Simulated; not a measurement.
## Ni$_{3}$Ge: single-point calculation

System: Ni$_{3}$Ge (4 atoms in the cell).
Method: DFT PBE, scalar-relativistic, plane waves, PAW, no spin polarisation.

The structure derives from a Materials Project entry. Figures and captions count atoms from 1; the log counts them from 0 in places.

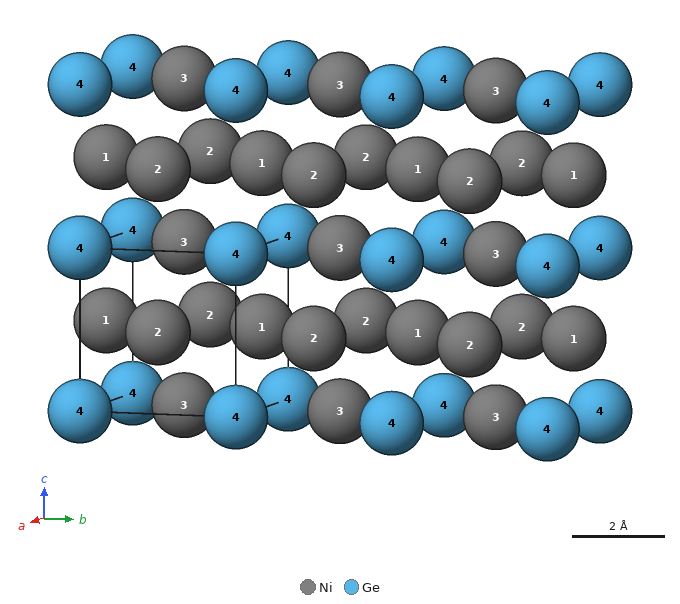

Figure 1. The structure as given in the input (spheres-only view of the cell of the calculation, repeated 1 × 3 × 2, seen slightly off an axis; atoms are numbered from 1 in the order of the input).

## Input
```yaml
crystal:
  lattice:
    - [3.5995739226, 0.0, 0.0]
    - [0.0, 3.5995739226, 0.0]
    - [0.0, 0.0, 3.5995739226]
  atoms:
    - { symbol: Ni, position: [0.5, 0.0, 0.5] }
    - { symbol: Ni, position: [0.0, 0.5, 0.5] }
    - { symbol: Ni, position: [0.5, 0.5, 0.0] }
    - { symbol: Ge, position: [0.0, 0.0, 0.0] }
basis:
  ecutwfc: 500
  fft_grid_basis: typed
kpoints:
  mp_grid: { grid: [10, 10, 10] }
hamiltonian:
  xc: pbe
  pseudopotentials: { kind: paw }
scf:
  occupations: { method: gaussian, width: 0.05 }
output:
  forces: true
  stress: true
  eigenvalues: true
  bader: true
  write_density: true
  volumetric_format: npy
  elf: true
```

Launched with:
```bash
dft run input.yaml --threads 2 --pin off --max-ram 4096MiB --backend cpu --events-out ev --progress --plain --runs-dir out
```

## The program's output
```
Engine: dft, aarch64-unknown-linux-gnu
Pseudopotentials: kind: paw
Pseudopotential: Ni, paw, valence charge 18, recommended cutoff 420 eV (normal), Ni.paw
Pseudopotential: Ge, paw, valence charge 14, recommended cutoff 420 eV (normal), Ge.paw
Functional definition: PBE
  parameter kappa = 0.804
  parameter beta = 0.06672455060314922
  exchange = pbe_x(kappa = kappa, mu = beta*pi^2/3)
  correlation = pbe_c(beta = beta)
Crystal: 4 atoms, lattice volume = 46.639 Å³
Basis set: ecut = 500 eV, 1213 PW (Γ), exchange–correlation on 54×54×54 points (8 copies of the dense FFT grid, shifted against one another)
Bands: 41, of which v1, the nominal top of the filled ones, is band 34 counted from 1 (33 counted from 0)
Symmetry: 48 space group operations
Space group: Pm-3m (ITA 221), of the structure as read, at distance tolerance 3.6e-5 Å
k-points: 56 of 1000
Non-local potential: Ni, projectors of the file, l = 0: 3, l = 1: 2, l = 2: 3, l = 3: 1
Non-local potential: Ge, projectors of the file, l = 0: 2, l = 1: 2, l = 2: 3, l = 3: 1
PAW form: soft (Blöchl's): semilocal exchange-correlation on the pseudo side does not see the compensation charge
PAW one-centre angular grid: Ni, 590 points (default); XC on 64 Gauss nodes
PAW one-centre angular grid: Ge, 590 points (default); XC on 64 Gauss nodes
Initial density: superposition of atomic densities (neutral atoms: chi_scale 0, normalization atom), corrected by the library's trained network
Initial wavefunctions: pseudopotential atomic-orbital guess
Functional: x = pbe(κ = 0.804, μ = 0.2195149727645171), c = pbe(β = 0.06672455060314922)
SCF iter   1: F=—  HF=-21815.285057 eV  |F-HF|=—  |Δ(HF+E_count)|=         —  Δρ=4.47e-3  dr2=9.14e-3  ethr=1.77e-3  ⟨swp⟩=6.1  Hψ=7670  notcnv=0  defer=19
preconditioner: auto → Kerker (q_TF=auto, 2.905 Å⁻¹)  [metal: Δε(μ)=0.053 eV  Ē_g=12.856 eV  σ=0.050 eV  W_gap=0.46  n_scr=18 (ndim 8)  ℏωp=36.1 eV  f_vac=0.000  D(μ)=2.57/eV (n_scr^D=26)]
SCF iter   2: F=—  HF=-21815.283437 eV  |F-HF|=—  |Δ(HF+E_count)|=   1.62e-3  Δρ=2.37e-3  dr2=3.62e-3  ethr=1.34e-5  ⟨swp⟩=2.2  Hψ=4436  notcnv=0  defer=30
SCF iter   3: F=—  HF=-21815.282744 eV  |F-HF|=—  |Δ(HF+E_count)|=   6.92e-4  Δρ=8.45e-4  dr2=5.75e-4  ethr=5.32e-6  ⟨swp⟩=2.3  Hψ=2854  notcnv=0  defer=30
SCF iter   4: F=—  HF=-21815.282615 eV  |F-HF|=—  |Δ(HF+E_count)|=   1.29e-4  Δρ=3.21e-4  dr2=6.04e-5  ethr=8.45e-7  ⟨swp⟩=2.0  Hψ=3014  notcnv=0  defer=30
SCF iter   5: F=—  HF=-21815.282544 eV  |F-HF|=—  |Δ(HF+E_count)|=   7.05e-5  Δρ=8.10e-5  dr2=3.05e-6  ethr=8.89e-8  ⟨swp⟩=2.0  Hψ=3229  notcnv=0  defer=30
SCF iter   6: F=—  HF=-21815.282544 eV  |F-HF|=—  |Δ(HF+E_count)|=   8.22e-8  Δρ=5.88e-5  dr2=9.18e-7  ethr=4.49e-9  ⟨swp⟩=2.0  Hψ=4010  notcnv=0  defer=30
SCF iter   7: F=—  HF=-21815.282544 eV  |F-HF|=—  |Δ(HF+E_count)|=   1.12e-7  Δρ=1.57e-5  dr2=9.82e-8  ethr=1.47e-10  ⟨swp⟩=7.8  Hψ=11172  notcnv=0
SCF iter   8: F=-21815.282544 eV  HF=-21815.282544 eV  |F-HF|=4.03e-9  |Δ(HF+E_count)|=   4.31e-8  Δρ=4.86e-6  dr2=1.10e-8  ethr=1.44e-10  ⟨swp⟩=5.0  Hψ=9350  notcnv=0
SCF 1 converged in 8 iterations: F = -21815.282544 eV  dr2 = 1.10e-8
  greatest PAW one-centre occupation: 1.001 electrons in one spin orbital (limit 2), on the Ni atom at site 2 (counted from 0), in its partial waves of l = 1
```

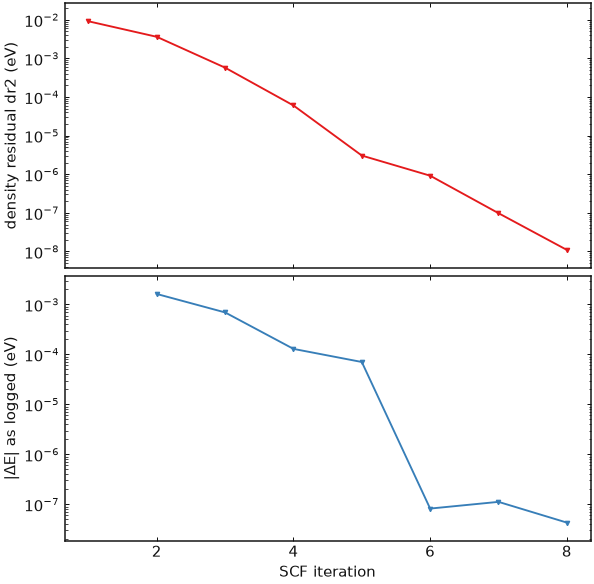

Figure 2. Convergence of the self-consistent field: density residual dr2 and size of the energy change against the SCF iteration. The residual falls at every step.

```
SCF converged after 8 iterations
Free energy (F): -21815.282544 eV
Harris-Foulkes:  -21815.282544 eV  (|F-HF|=4.03e-9)
Internal energy: -21815.279402 eV  (E = F + TS)
E sigma→0 (E₀):  -21815.280973 eV
Entropy (-TS):   -0.003143 eV (-0.786 meV/atom)
Fermi energy:    17.399848 eV
--- Per-component energies (eV) ---
  E_band       = -911.640876
  E_kinetic    = 963.361473
  E_local      = -12509.063348  (includes V_loc(G=0)·N_el)
  E_nonlocal   = 2335.899972
  E_hartree    = 5300.192964
  E_xc         = -330.658081
  E_vxc        = -393.769254  (∫ρ·V_xc dr)
  E_paw        = -6919.698504  (= ΣΔE_a)
  E_vpaw       = -1908.456374  (= ΣTr[D̂ρ^β])
  E_aug_tail   = 0.000664  (compensation charges beyond the density's cutoff)
  E_ewald      = -10655.314542
  E_smearing   = -0.003143  (= −TS)
  E_closure    = -0.000000  (closes the sum)
  Σ components = -21815.282544   (vs F -21815.282544, Δ=0.00e0)
--- Forces (eV/Å), atoms counted from 1 ---
  atom   1  Ni    -0.00000000    -0.00000000     0.00000000
  atom   2  Ni     0.00000000     0.00000000    -0.00000000
  atom   3  Ni    -0.00000000     0.00000000     0.00000000
  atom   4  Ge    -0.00000000     0.00000000     0.00000000
  max |Σ_I F_I| component: 4.81e-29 eV/Å
--- Stress (GPa, compression-positive) ---
       -3.340556       0.000000       0.000000
       -0.000000      -3.340556       0.000000
       -0.000000       0.000000      -3.340556
  P = ⅓ Tr σ = -3.3406 GPa (-33.406 kbar)
--- Band table (eV; the first three rows and the last of 56) ---
  k-point 0: bands = ["-85.5782", "-85.5531", "-85.5531", "-46.0404", "-46.0404", "-46.0404", "-46.0008", "-46.0008", "-46.0008", "-45.8636", "-45.8636", "-45.8636", "-7.2380", "-7.2380", "-7.2264", "-7.2264", "-7.2264", "5.3098", "12.8631", "13.9003", "13.9003", "14.2964", "14.2964", "14.2964", "16.0833", "16.0833", "16.0833", "16.5159", "16.5159", "16.5159", "16.8701", "16.8701", "17.1539", "17.4506", "17.4506", "17.4506", "20.8682", "23.9445", "23.9445", "27.5194", "27.5194"]
  k-point 1: bands = ["-85.5777", "-85.5537", "-85.5531", "-46.0391", "-46.0391", "-46.0386", "-46.0012", "-46.0012", "-46.0009", "-45.8656", "-45.8645", "-45.8645", "-7.2377", "-7.2360", "-7.2265", "-7.2265", "-7.2263", "5.4172", "12.8622", "13.6974", "13.9736", "14.2756", "14.2756", "14.3225", "15.8016", "15.8016", "16.0535", "16.1578", "16.7055", "16.7055", "16.8700", "16.8708", "17.1102", "17.4507", "17.6605", "17.6605", "21.2085", "23.9475", "24.3486", "27.1842", "27.2601"]
  k-point 2: bands = ["-85.5761", "-85.5552", "-85.5531", "-46.0354", "-46.0354", "-46.0339", "-46.0026", "-46.0026", "-46.0012", "-45.8710", "-45.8668", "-45.8668", "-7.2368", "-7.2307", "-7.2267", "-7.2267", "-7.2261", "5.7311", "12.4832", "13.4247", "14.1821", "14.2040", "14.2040", "14.3954", "15.5219", "15.5219", "15.7579", "15.9708", "16.6879", "16.6879", "16.7565", "16.8574", "16.9922", "17.4510", "18.3319", "18.3319", "21.6003", "23.9568", "25.3450", "26.3053", "26.3053"]
  k-point 55: bands = ["-85.5614", "-85.5614", "-85.5614", "-46.0608", "-46.0608", "-46.0608", "-45.9858", "-45.9601", "-45.9601", "-45.9601", "-45.8372", "-45.8372", "-7.2369", "-7.2369", "-7.2369", "-7.2068", "-7.2068", "8.6986", "13.5908", "13.5908", "13.5908", "13.8027", "13.8027", "13.8027", "15.4218", "15.4218", "15.4218", "16.1811", "16.1811", "16.1811", "16.3505", "16.3505", "16.9761", "17.2359", "17.2359", "17.2359", "17.9340", "21.3435", "21.3435", "21.3435", "33.9573"]
--- Bader charges: 4 sites ---
  site symbol  charge [e]  shift [e]
     0     Ni     -0.0753     0.0012
     1     Ni     -0.0753     0.0012
     2     Ni     -0.0753     0.0012
     3     Ge      0.2260     0.0035
  estimated error of the sums over rays = 3.3e-4 e
```

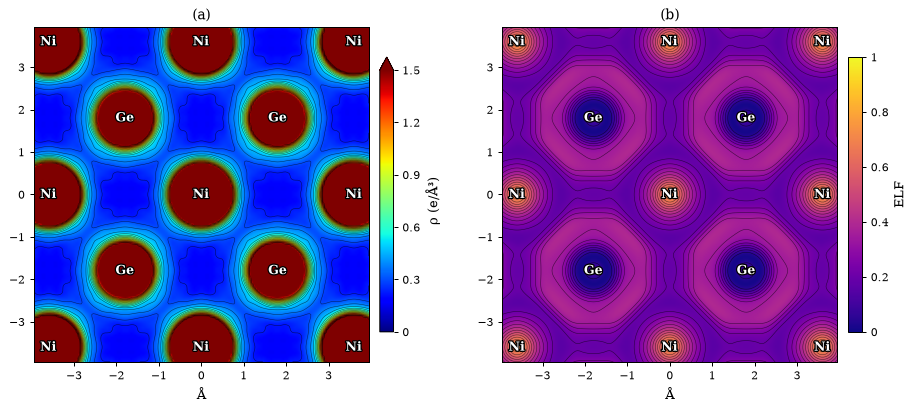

Figure 3. (a) valence charge density (pseudo); (b) electron localisation function on the (100) plane of the conventional cell. Ni–Ge (2.55 Å): ρ is about 0.3 e/Å³ halfway; the ELF is about 0.35 at the midpoint (nearly free electrons, as in a simple metal). Away from the nuclei the density in this plane falls to 0.16 e/Å³ at its lowest. The strong features right at Ni lie inside the PAW spheres (semicore, d or f shells) and say nothing about bonding. Core electrons are frozen (PAW), so the fields are smoothed inside the atomic spheres.

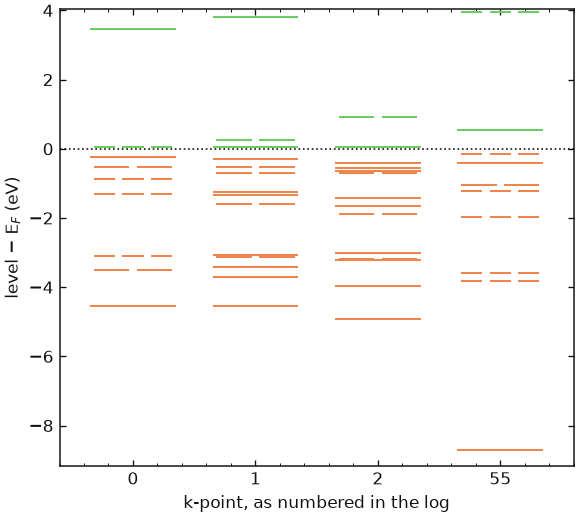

Figure 4. Kohn–Sham levels near the Fermi level (dotted) at the few k-points that the log prints; levels within 0.02 eV of each other stand side by side. The system is metallic on the full mesh.

## Summary

```tsv
quantity	value
outcome	converged
space group (tolerance 0.01 Å)	Pm-3m (221)
electrons treated	68
free energy	−21815.2825 eV
Fermi energy	17.400 eV
gap on the k-point mesh	none (metallic)
pressure	−3.34 GPa
largest force (length of the vector)	under 0.001 eV/Å
hardware	2 threads of Arm Neoverse N1, 98 GiB of memory available, shared host
wall time	28 s (CPU time 55 s)
peak memory	0.41 GiB
```

## Notes

The run has no spin polarisation, so a magnetic state may lie lower.
